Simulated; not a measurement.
# Angle-resolved view of monolayer V2O5, part 2 of 2

How far below the vacuum do the levels of monolayer V2O5 lie, and where along the normal do they sit?

DFT, PBEsol+U, plane-wave PAW, default files, scalar-relativistic.

So far: The structure; Bands by layer.

## Step 2: Bands by layer (continued)

Peaks of A(k,E) at the labelled points: for each region the eleven nearest the zero at most, each over 6 % of that point's highest, and the highest may be left out; weight and spread sum the levels within three half widths or 0.3 eV, so near peaks share levels. Peaks of the spectral function, the first 40 of 165 rows:

| point | weight on | E (eV) | A (1/eV) | weight near the peak | rms spread of levels (eV) |
| --- | --- | --- | --- | --- | --- |
| (½,0) | total | -2.66 | 13.77 | 8 | 0.181 |
| (½,0) | total | -2.4 | 13.7 | 8 | 0.191 |
| (½,0) | total | -2.28 | 14.86 | 8 | 0.127 |
| (½,0) | total | -2.12 | 18.95 | 8 | 0.127 |
| (½,0) | total | -1.74 | 19.18 | 6 | 0.09 |
| (½,0) | total | -1.42 | 19.61 | 8 | 0.127 |
| (½,0) | total | -1.2 | 13.43 | 10 | 0.209 |
| (½,0) | total | -0.98 | 15.16 | 8 | 0.173 |
| (½,0) | total | -0.92 | 15.33 | 8 | 0.173 |
| (½,0) | total | -0.56 | 20.88 | 8 | 0.095 |
| (½,0) | total | -0.14 | 13.65 | 4 | 0.045 |
| (½,0) | top | -2.66 | 2.693 | 1.378 | 0.157 |
| (½,0) | top | -2.1 | 4.698 | 1.305 | 0.072 |
| (½,0) | top | -1.74 | 5.665 | 1.767 | 0.087 |
| (½,0) | top | -1.54 | 4.1 | 2.617 | 0.146 |
| (½,0) | top | -1.44 | 4.444 | 2.386 | 0.178 |
| (½,0) | top | -1.2 | 3.067 | 2.304 | 0.209 |
| (½,0) | top | -0.98 | 3.715 | 1.858 | 0.168 |
| (½,0) | top | -0.7 | 3.161 | 2.127 | 0.159 |
| (½,0) | top | -0.56 | 4.386 | 1.68 | 0.096 |
| (½,0) | top | -0.16 | 2.108 | 1.016 | 0.164 |
| (½,0) | top | 2.68 | 0.594 | 0.143 | 0.014 |
| (½,0) | middle | -2.66 | 6.712 | 4.264 | 0.193 |
| (½,0) | middle | -2.4 | 8.727 | 4.834 | 0.177 |
| (½,0) | middle | -2.28 | 9.019 | 4.399 | 0.122 |
| (½,0) | middle | -2.12 | 8.634 | 4.399 | 0.122 |
| (½,0) | middle | -1.74 | 6.384 | 1.992 | 0.091 |
| (½,0) | middle | -1.4 | 9.328 | 3.738 | 0.124 |
| (½,0) | middle | -1.2 | 6.395 | 4.587 | 0.205 |
| (½,0) | middle | -0.92 | 6.844 | 3.676 | 0.181 |
| (½,0) | middle | -0.58 | 10.12 | 3.906 | 0.096 |
| (½,0) | middle | -0.14 | 8.278 | 2.503 | 0.045 |
| (½,0) | middle | 2.68 | 12.44 | 3.154 | 0.014 |
| Γ | total | -3.22 | 13.36 | 6 | 0.093 |
| Γ | total | -3.02 | 18.69 | 12 | 0.161 |
| Γ | total | -2.82 | 21.22 | 12 | 0.167 |
| Γ | total | -2.6 | 12.66 | 6 | 0.1 |
| Γ | total | -2.02 | 20.92 | 10 | 0.17 |
| Γ | total | -1.72 | 17.26 | 8 | 0.201 |
| Γ | total | -1.3 | 19.61 | 6 | 0.07 |

The DOS has structure finer than the step of the table below, so its rows give means over 2 eV, whole bins alone (the curve runs from -19.1 to 5.60 eV). Peaks (eV: height): total -16.1: 19.1, -15.1: 17.7, -2.0: 21.1, 4.2: 17.2; O 2p -2.7: 11.8, -2.0: 15.0, -0.7: 15.4, -0.2: 14.0; V 3d 2.8: 9.20, 3.8: 10.6, 4.2: 11.2, 4.9: 8.16; V 4p* -15.4: 0.425, -15.1: 0.461, 4.2: 0.454, 4.9: 0.434; O 2s -17.2: 5.71, -16.1: 16.7, -15.4: 13.4, -15.1: 15.3.

* holds the states left over by the projection beside any projected weight of its own. DOS against E, zero at the valence-band maximum; means over each step; values in states/eV/cell:

```
E (eV)   total     O 2p    V 3d    V 4p*    O 2s     V 4s
   -18   0.936  0.00671  0.0293  0.00692   0.730    0.162
   -16    8.72   0.0469   0.619    0.166    7.53    0.342
   -14   0.343  0.00171  0.0275  0.00894   0.296  0.00822
   -12       0        0       0        0       0        0
   -10       0        0       0        0       0        0
    -8       0        0       0        0       0        0
    -6  7.6e-4   5.5e-4  1.7e-4   1.0e-5       0   1.9e-5
    -4    8.78     6.02    2.49   0.0957  0.0421    0.135
    -2    13.9     10.5    2.97    0.197   0.241   0.0549
     0    7.28     6.77   0.361   0.0893  0.0471   0.0113
     2    1.91    0.228    1.64   0.0262  0.0133  0.00882
     4    9.89     2.74    6.62    0.264   0.234   0.0276
```

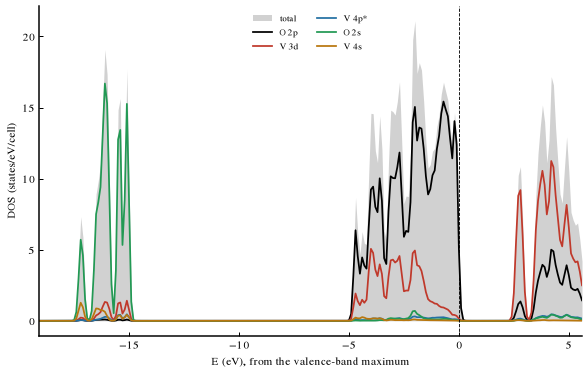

DOS against E.

Simulated valence spectra by photon energy, shown to 13 eV, since a deeper line would dwarf them at some energies; the 100 % can be that line's tail at the edge; this run's widths, added to any smearing of the DOS itself: Gaussian 0.3 eV, Lorentzian 0.05 eV plus 0.08 an eV of depth. Table of intensity by binding energy, zero at the valence-band maximum; values in % of the maximum within 13 eV:

```csv
binding energy (eV),21.2 eV,100 eV,150 eV,1486.7 eV,8047.8 eV
0,46.7,37.2,35.5,29.9,20.0
2,97.0,98.0,98.2,99.1,99.5
4,56.8,59.4,60.5,52.4,40.7
6,2.04,2.25,2.37,3.91,6.87
8,0.559,0.884,1.04,3.79,8.79
10,0.270,0.856,1.13,6.19,15.3
12,-,1.54,2.18,14.0,35.3
```

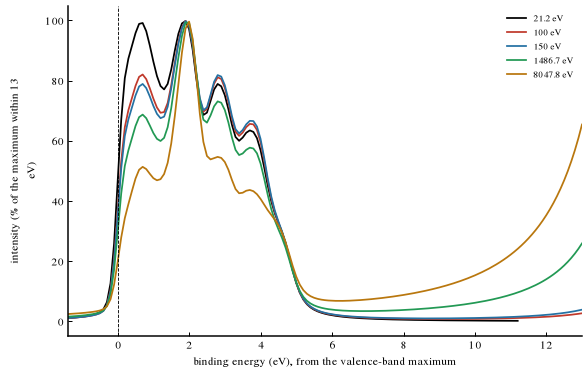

Intensity, plotted against binding energy.

Maxima picked by a test of local sharpness, so broad peaks and shoulders can be missing; peaks within 0.45 eV of a curve's cut are left out. Valence peaks, by row:

| photon energy (eV) | binding energy (eV) | height (% of the maximum within 13 eV) | main shell | its share (%) |
| --- | --- | --- | --- | --- |
| 21.2 | 3.722 | 63.52 | O 2p | 75.94 |
| 21.2 | 2.822 | 79.03 | O 2p | 77.85 |
| 21.2 | 1.872 | 100 | O 2p | 82.42 |
| 21.2 | 0.6722 | 99.49 | O 2p | 95.07 |
| 100 | 15.82 | 29.83 | O 2s | 84.76 |
| 100 | 3.722 | 65.77 | O 2p | 54.62 |
| 100 | 2.822 | 81.31 | O 2p | 57.41 |
| 100 | 1.922 | 100 | O 2p | 63.27 |
| 100 | 0.6722 | 82.16 | O 2p | 87.67 |
| 150 | 15.82 | 43.84 | O 2s | 88.62 |
| 150 | 3.722 | 66.81 | O 2p | 50.97 |
| 150 | 2.822 | 82.07 | O 2p | 53.47 |
| 150 | 1.922 | 100 | O 2p | 58.96 |
| 150 | 0.6722 | 79 | O 2p | 85.58 |
| 1487 | 15.92 | 303.4 | O 2s | 97.39 |
| 1487 | 3.722 | 57.81 | O 2p | 45.86 |
| 1487 | 2.822 | 73.27 | O 2p | 45.9 |
| 1487 | 1.972 | 100 | O 2p | 43.63 |
| 1487 | 0.6722 | 68.8 | O 2p | 75.06 |
| 8048 | 15.92 | 769.7 | O 2s | 96.32 |
| 8048 | 3.672 | 43.7 | V 4s | 30.99 |
| 8048 | 2.822 | 54.7 | O 2s | 42.1 |
| 8048 | 1.972 | 100 | O 2s | 61.56 |
| 8048 | 0.6722 | 51.36 | O 2p | 48.13 |

From the valence-band maximum. Planar mean, electrostatic potential against z:

```csv
z (Å),"planar mean, electrostatic potential (eV)"
0,8.77
1,8.77
2,8.77
3,8.77
4,8.77
5,8.77
6,8.76
7,7.80
8,4.49
9,-2.10
10,-7.55
11,2.04
12,4.89
13,8.60
14,8.77
15,8.77
16,8.77
17,8.77
18,8.77
19,8.77
```

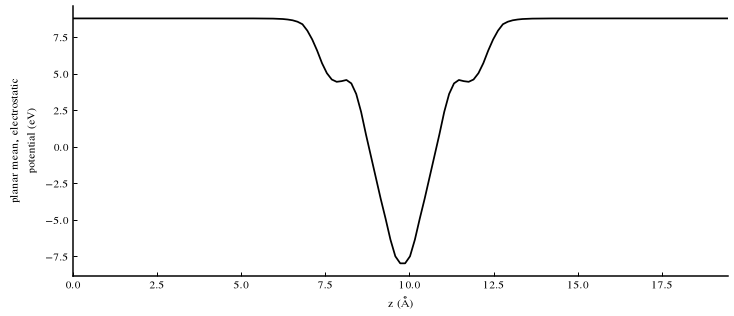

Planar mean, electrostatic potential against z.

Shapes are the site's partial DOS without matrix elements, which overweights lines from ligand s bands. Intensity against emission energy less the core level's binding energy, zero at the valence-band maximum; read off at these points; values in % of the unpolarised maximum:

| emission energy less the core level's binding energy (eV) | O K | O K, E along x | O K, E along y | O K, E along z | V L-alpha |
| --- | --- | --- | --- | --- | --- |
| -18.0 | 0.150 | 0.145 | 0.143 | 0.162 | 2.54 |
| -16.0 | 0.365 | 0.309 | 0.282 | 0.504 | 12.4 |
| -14.0 | 0.217 | 0.198 | 0.192 | 0.262 | 3.94 |
| -12.0 | 0.242 | 0.252 | 0.253 | 0.220 | 1.11 |
| -10.0 | 0.385 | 0.413 | 0.419 | 0.323 | 0.911 |
| -8.0 | 0.777 | 0.861 | 0.871 | 0.600 | 1.42 |
| -6.0 | 2.94 | 3.65 | 3.44 | 1.73 | 4.91 |
| -4.0 | 48.4 | 52.8 | 68.7 | 23.8 | 78.1 |
| -2.0 | 86.1 | 84.6 | 69.7 | 104 | 96.2 |
| -0.9 | 98.2 | 89.8 | 96.6 | 108 | 41.1 |
| -0.7 | 99.9 | 91.8 | 95.2 | 113 | 33.7 |
| 0.0 | 55.4 | 52.4 | 51.6 | 62.3 | 13.0 |

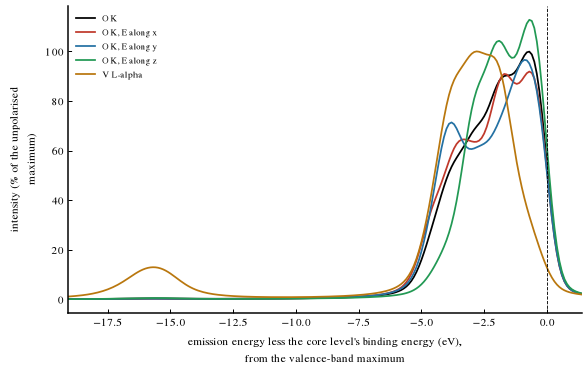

Intensity against emission energy less the core level's binding energy.

Sums over each group's atoms; left-over states aren't shared out by site. Site centres, by row:

| group | element | shell | occupied states | centre of occupied part (eV) | centre up to the window's top (eV) |
| --- | --- | --- | --- | --- | --- |
| layer 1 | O | 2s | 3.63 | -14.51 | -14.39 |
| layer 1 | O | 2p | 8.811 | -1.592 | -0.4984 |
| layer 2 | O | 2s | 10.51 | -15.99 | -14.93 |
| layer 2 | O | 2p | 29.01 | -2.333 | -1.643 |
| layer 2 | V | 4s | 1.426 | -12.73 | -11.79 |
| layer 2 | V | 3d | 13 | -4.105 | 0.7712 |
| layer 3 | O | 2s | 3.63 | -14.51 | -14.39 |
| layer 3 | O | 2p | 8.811 | -1.592 | -0.4984 |

Shapes are the site's partial DOS without matrix elements, which overweights lines from ligand s bands. Emission peaks, by row:

```
          line  energy (eV)  height (%)
           O K      -0.7222         100
O K, E along x       -3.322       64.53
O K, E along x       -1.672       90.99
O K, E along x      -0.6722        91.9
O K, E along y       -3.822       71.39
O K, E along y      -0.8722       96.66
O K, E along z       -1.922       104.3
O K, E along z      -0.6722       112.9
     V L-alpha       -15.67       12.97
     V L-alpha       -2.772         100
```

Recipe: projected DOS times atomic cross section and asymmetry factor (unpolarised light, 54.7° from the beam), occupied states only, Fermi edge at 20 K, a Lorentzian width of 0.05 eV growing by 0.08 eV per eV of binding energy, and a resolution of 0.3 eV. Each atom is damped by exp[−depth/(λ cos θ)], θ = 30° from the normal, λ from the universal curve. Curves are cut 10 eV under the photon energy, above any shell that the free atom's threshold puts out of reach, or at the lower edge of the window: 11.2 eV at 21.2 eV, 19.1 eV at 100 eV, 19.1 eV at 150 eV, 19.1 eV at 1486.7 eV and 19.1 eV at 8047.8 eV. A star in tables and legends marks shells that hold the states left over by the projection (0.5 % of the filled ones), a stand-in for orbitals that the files don't project on. Matrix elements of the solid and inelastic losses aren't modelled, nor non-dipole terms, which matter above 3 keV.

How the area divides among the shells (%):

```csv
shell,21.2 eV,100 eV,150 eV,1486.7 eV,8047.8 eV
O 2s,0.0,18.5,26.0,76.1,90.1
O 2p,84.6,53.7,46.2,13.6,3.1
V 4s,0.0,0.1,0.2,1.6,5.4
V 3d,15.4,27.6,27.5,8.4,1.2
```

Cross sections used, in Mb an electron:

```
shell  21.2 eV  100 eV  150 eV  1486.7 eV  8047.8 eV
 O 2s        -    0.26    0.15     9.4e-4     7.3e-6
 O 2p      2.7    0.29   0.098     6.3e-5     9.4e-8
 V 4s    0.075   0.024   0.013     2.5e-4     5.5e-6
 V 3d      2.0    0.54    0.22     1.4e-4     1.3e-7
```

Regions along c: top from 11.1 to 16.1 Å, middle from 8.9 to 10.7 Å.

The largest force component on a free atom is 0.018 eV/Å, so the atoms are at rest for these settings too. The starting moments died away, so the state found is non-magnetic.

## Step 3: Maps in the surface zone

Analysers record intensity over the zone at fixed energy, so the same weights are taken on a square grid of wave vectors.

input.yaml

```yaml
crystal:
  lattice:
    - [6.2788534882, -0.00967929, 0.0]
    - [1.5930051214, 6.2152209328, 0.0]
    - [0.0, 0.0, 19.5947179511]
  atoms:
    - { symbol: O, position: [0.4684417508, 0.2914801259, 0.6150915256] }
    - { symbol: O, position: [0.1612882319, 0.8596286678, 0.5981675917] }
    - { symbol: O, position: [0.1179886743, 0.2898819657, 0.5352543216] }
    - { symbol: V, position: [0.4063158941, 0.2898430212, 0.5378126395], spin: 2.0 }
    - { symbol: V, position: [0.251324033, 0.8353726811, 0.5227915244], spin: 2.0 }
    - { symbol: O, position: [0.4634197366, 0.9845416777, 0.5113070124] }
    - { symbol: O, position: [0.3623476839, 0.563225766, 0.5062787817] }
    - { symbol: O, position: [0.7871519181, 0.6462220251, 0.4937212183] }
    - { symbol: O, position: [0.6860798654, 0.2249061134, 0.4886929876] }
    - { symbol: V, position: [0.898175569, 0.37407511, 0.4772084756], spin: 2.0 }
    - { symbol: V, position: [0.7431837079, 0.91960477, 0.4621873605], spin: 2.0 }
    - { symbol: O, position: [0.0315109277, 0.9195658254, 0.4647456784] }
    - { symbol: O, position: [-0.0117886299, 0.3498191234, 0.4018324083] }
    - { symbol: O, position: [0.6810578512, 0.9179676653, 0.3849084744] }
magnetization:
  spin_polarized: true
kpoints:
  mp_grid: { grid: [4, 4, 1] }
scf:
  occupations: { method: fermi_dirac, width: 0.02 }
  n_extra_bands: 17
hamiltonian:
  xc: pbesol
  pseudopotentials: { kind: paw }
  hubbard:
    projectors: ortho-atomic
    sites: [{ species: V, l: d, u_eff: 3.25 }]
output:
  forces: true
  write_potential: true
  volumetric_format: []
  eigenstates:
    kpoints:
      - [0.3624249, 0.2059033, 0.0]
      - [0.4262809, 0.2221042, 0.0]
      - [0.4901368, 0.2383051, 0.0]
      - [-0.4460072, 0.2545059, 0.0]
      - [-0.3821513, 0.2707068, 0.0]
      - [-0.3182953, 0.2869077, 0.0]
      # [... 213 more points ...]
      - [-0.0638559, -0.0162009, 0.0]
      - [0.0, 0.0, 0.0]
    e_range: [-3.0, 1.5]
    unfold:
      supercell_matrix: [[1, 0, 0], [0, 1, 0], [0, 0, 1]]
      layers:
        axis: 3
        edges: [0.180772, 0.433976, 0.452238, 0.547762, 0.56733, 0.819227]
```

Run with:

```bash
> dft run input.yaml --threads 8 --pin off --max-ram 20480MiB --backend cpu --events-out ev --progress --plain --runs-dir out
```

Numbers of over 12 decimals in the logs are rounded to 6 here.

The log of the run:

```text
[...]
Crystal: 14 atoms, lattice volume = 764.975 Å³
Basis set: ecut = 420 eV, 14939 PW (Γ), exchange–correlation on 90×90×270 points (8 copies of the dense FFT grid, shifted against one another)
Bands: 73, of which v1, the nominal top of the filled ones, is band 56 counted from 1 (55 counted from 0)
Symmetry: 2 space group operations
[...]
k-points: 10 of 16
[...]
Starting moments: Σ|m| = 8 μB on 4 of 14 sites
[...]
SCF iter   1: F=—  HF=-17159.137839 eV  |F-HF|=—  |Δ(HF+E_count)|=         —  Δρ=8.47e-2 (↑8.47e-2 ↓5.28e-2)  dr2=1.11e2  dr2_m=1.06e1  M=0.000 μB ∫|m|=2.437 μB  β_m=0.30  ethr=3.10e-3  ⟨swp⟩=7.5  Hψ=5577  notcnv=0
[...]
SCF iter  26: F=-17141.659726 eV  HF=-17141.659726 eV  |F-HF|=7.64e-11  |Δ(HF+E_count)|=  8.37e-11  Δρ=1.06e-7 (↑8.79e-8 ↓1.06e-7)  dr2=8.25e-11  dr2_m=4.75e-11  M=0.000 μB ∫|m|=0.000 μB  ethr=1.00e-12  ⟨swp⟩=4.3  Hψ=6364  notcnv=0
SCF 1 converged in 26 iterations: F = -17141.659726 eV  dr2 = 8.25e-11
[...]
NSCF: frozen V_eff on 221 k-points
SCF converged after 26 iterations
Magnetization: 0.0000 μB (56.0000 up, 56.0000 down)
Absolute magnetization: 0.0000 μB (∫|ρ↑−ρ↓|, with the PAW one-centre terms)
[...]
Per-site moments (μB) at R_I (Å): [(-1.1602547636200839e-6, 0.645305), (1.9532243677653584e-6, 0.649846), (-2.914405635974275e-7, 0.728896), (6.950912807508341e-7, 0.645305), (-1.3365235608794575e-6, 0.649846), (3.8254551461931134e-7, 0.757163), (-3.301761756984835e-7, 0.719078), (-3.3017617576996995e-7, 0.719078), (3.8254551445666185e-7, 0.757163), (-1.3365235608077227e-6, 0.649846), (6.950912806300802e-7, 0.645305), (-2.914405637201904e-7, 0.728896), (1.953224367821107e-6, 0.649846), (-1.1602547636229928e-6, 0.645305)]
Free energy (F): -17141.659726 eV
[...]
Internal energy: -17141.659726 eV  (E = F + TS)
E sigma→0 (E₀):  -17141.659726 eV
Fermi energy:    -4.431343 eV
[...]
--- Forces (eV/Å), atoms counted from 1 ---
  atom   1  O      0.00016366     0.00084283     0.01079785
  atom   2  O      0.00044002     0.00043712     0.00524081
  atom   3  O      0.00801532    -0.00389414     0.00216849
  atom   4  V     -0.00641163    -0.00323630     0.01738091
  atom   5  V     -0.00178528     0.01126249     0.01821984
  atom   6  O      0.00952399     0.00854701     0.00202711
  atom   7  O      0.00085781    -0.01119410     0.00005707
  atom   8  O     -0.00085781     0.01119410    -0.00005707
  atom   9  O     -0.00952399    -0.00854701    -0.00202711
  atom  10  V      0.00178528    -0.01126249    -0.01821984
  atom  11  V      0.00641163     0.00323630    -0.01738091
  atom  12  O     -0.00801532     0.00389414    -0.00216849
  atom  13  O     -0.00044002    -0.00043712    -0.00524081
  atom  14  O     -0.00016366    -0.00084283    -0.01079785
  max |Σ_I F_I| component: 1.73e-18 eV/Å
--- Band table (eV; the first three rows and the last of 20) ---
  k-point 0 ↑: bands = [... 52 lower, -6.2364, -6.1205, -5.9479, -5.8536, -2.7974, -2.7841, -2.0010, -1.9682, ... 13 higher]
  k-point 1 ↑: bands = [... 52 lower, -6.3072, -6.0800, -5.8625, -5.8341, -2.8617, -2.7854, -2.1364, -1.9452, ... 13 higher]
  k-point 2 ↑: bands = [... 52 lower, -6.2718, -6.0509, -5.9199, -5.8235, -2.8874, -2.8275, -2.0831, -1.9168, ... 13 higher]
  k-point 9 ↓: bands = [... 52 lower, -6.2556, -6.0441, -5.9669, -5.7091, -3.1463, -3.1112, -2.2772, -2.0898, ... 13 higher]
Occupation matrices written to <dir>
```

Elapsed: 2.7 min, on 8 threads of Arm Neoverse V2, shared host; peak memory 14 GiB.

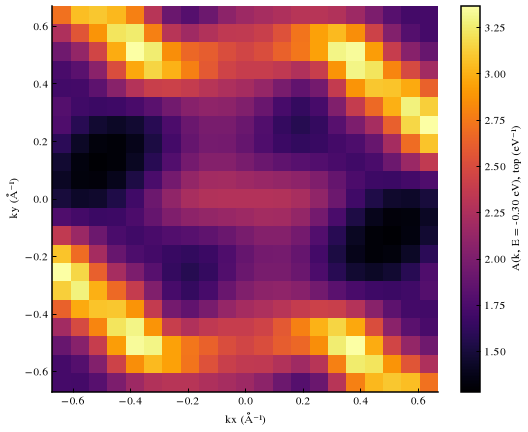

A(k, E = -0.30 eV), top over kx and ky. Zero: valence-band maximum; centre [0, 0, 0]; axes [1, 0, 0], [0, 1, 0].

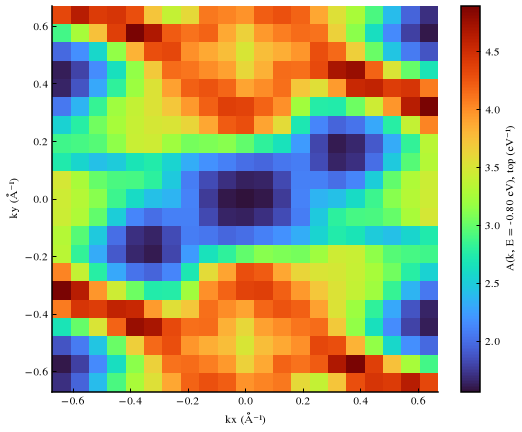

A(k, E = -0.80 eV), top over kx and ky. Zero: valence-band maximum; centre [0, 0, 0]; axes [1, 0, 0], [0, 1, 0].

In the map at -0.30 eV the intensity peaks 0.69 Å⁻¹ from the map's centre (the map runs past the first zone), and 100 % of the points pass 30 % of that peak; the grid step of 0.06 Å⁻¹ is coarse against sharp contours.

## Step 4: Outcome

| Property | Result |
| --- | --- |
| ionisation potential | 8.77 eV |
| electron affinity (Kohn–Sham) | 6.21 eV |

In words: The valence top of monolayer V2O5 lies 8.77 eV below the vacuum and the lowest empty level 6.21 eV. At 21.2 eV the valence spectrum has its highest listed peaks within 10.8 eV at 0.7 eV (O 2p), 1.9 eV (O 2p), 2.8 eV (O 2p) and 3.7 eV (O 2p). At 1486.7 eV the valence spectrum has its highest listed peaks within 13 eV at 0.7 eV (O 2p), 2.0 eV (mixed, O 2p leading), 2.8 eV (mixed, O 2p leading) and 3.7 eV (mixed, O 2p leading), and the deeper O 2s line at 15.9 eV is higher still. The shell named is the one with most of the intensity, cross sections included, not always the one with most states there. In the main run, from 1486.7 eV towards hard X-rays the O 2s share grows by 14 points, as its cross section falls more slowly with photon energy than those of the shells it gains on. The structure comes from a computed Materials Project entry, not from a measurement. The in-plane lattice is the parent's, not this functional's own, and band edges are sensitive to such strain. The spectra rest on a 4×4×1 mesh, so closely spaced maxima can be ripples of the mesh. The affinity uses the Kohn–Sham gap, which is too small, so the true affinity is lower and the true ionisation potential usually higher.

[Logs are printed without paths, hosts, clocks, repeated set-up lines and the standing remarks that a program may print on its own settings, such as how far it seeks lower states.]

[Hosts, paths, dates, database ids (printed as entryN), source tags and the programs' standing remarks are cut or masked in the printed files.]

[Maps of the electrostatic potential energy from the program leave out the sawtooth potential of an applied field or a dipole correction, so their vacuum need not be flat; work functions include it.]
